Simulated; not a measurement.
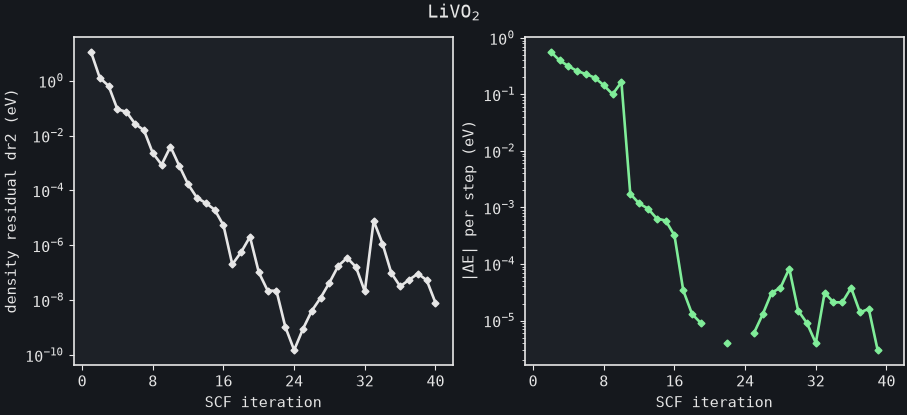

The plot shows the SCF iterations of a calculation: density residual dr2, step-to-step change of the Harris–Foulkes energy. Energy differences below 3 × 10⁻⁶ eV aren't drawn.

Program: an electronic-structure code.

```
crystal:
  lattice:
    - [1.5169008154, 0.8757830941, 4.9036716014]
    - [-1.4378705928, -0.8301549738, 9.7752011368]
    - [0.0395661175, -3.3891504212, 9.7752011368]
  atoms:
    - { symbol: Li, position: [0.0, 0.0, 1.0] }
    - { symbol: V, position: [0.5, 0.5, 0.0], spin: 2.0, spin_axis: [0.0, 0.0, 1.0] }
    - { symbol: O, position: [0.2511998576, 0.2392081136, 0.0] }
    - { symbol: O, position: [0.7488001424, 0.7607918864, 0.0] }
    - { symbol: Li, position: [0.0, 0.0, 0.5] }
    - { symbol: V, position: [0.5, 0.5, 0.5], spin: 2.0, spin_axis: [0.0, 0.0, -1.0] }
    - { symbol: O, position: [0.2511994508, 0.2392081469, 0.5] }
    - { symbol: O, position: [0.7488005492, 0.7607918531, 0.5] }
basis:
  ecutwfc: 420
  ecutrho_ratio: 4
kpoints:
  mp_grid: { grid: [5, 5, 5] }
hamiltonian:
  xc: pbe
  hubbard: { sites: [{ species: V, l: d, u_eff: 3.25 }] }
scf:
  occupations: { method: gaussian, width: 0.05 }
output:
  forces: true
  stress: true
  eigenvalues: true
  populations: true
  hubbard: { sites: [{ species: V, l: d }] }
  write_density: true
  write_potential: true
  elf: true
  volumetric_format: npy
magnetization:
  noncollinear: true
  spin_orbit: true
```

Run as:
```bash
dft run input.yaml --threads 4 --pin off --max-ram 7168MiB --backend cpu --events-out ev --progress --plain --runs-dir out
```

Q: Was self-consistency reached?

A: It was still iterating, at step 40, when the time limit ended it. The residual goes from 11 at the first step to 8 × 10⁻⁹ at the last. The program keeps the magnetisation out of the quasi-Newton mixer until iteration 8 and then restarts the mixer with it. From the first spectrum the program read the system as a metal and chose the Kerker preconditioner.

The PBE+U single point with spin-orbit coupling behind this (8 atoms in its input) was stopped at its time limit after 2.9 min of wall time on 4 threads of Arm Neoverse V2, with a peak memory of 1.2 GiB. The host was shared with other jobs. The program was a development build.
